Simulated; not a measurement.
# How the atoms sit in Na₃BiO₃

Na₃BiO₃ in the cubic space group I4̄3m; a = 9.604 Å. Cell and atoms were relaxed with r²SCAN.

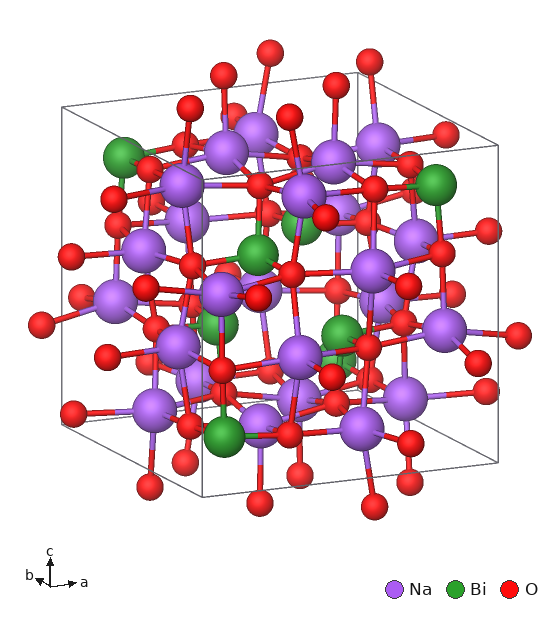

Thin lines mark the conventional cell. Atoms beyond the cell are drawn where they complete the neighbours of those inside.

## Read from the plot

1. How many O atoms surround each Na, and how are they arranged?
2. How many O atoms surround each Bi, and how far away?

## Answers

1. Five O, at the corners of a distorted square pyramid, one at 2.32 Å and four at 2.41–2.46 Å.
2. Three O, 2.06 Å away.

The run says nothing on whether this crystal structure is the stable one.

The run (cell relaxation, r2SCAN, Na3BiO3, 28 atoms, k-mesh 4×4×4, cutoff 500 eV) took 4 min on 4 threads of Arm Neoverse N1, shared host.
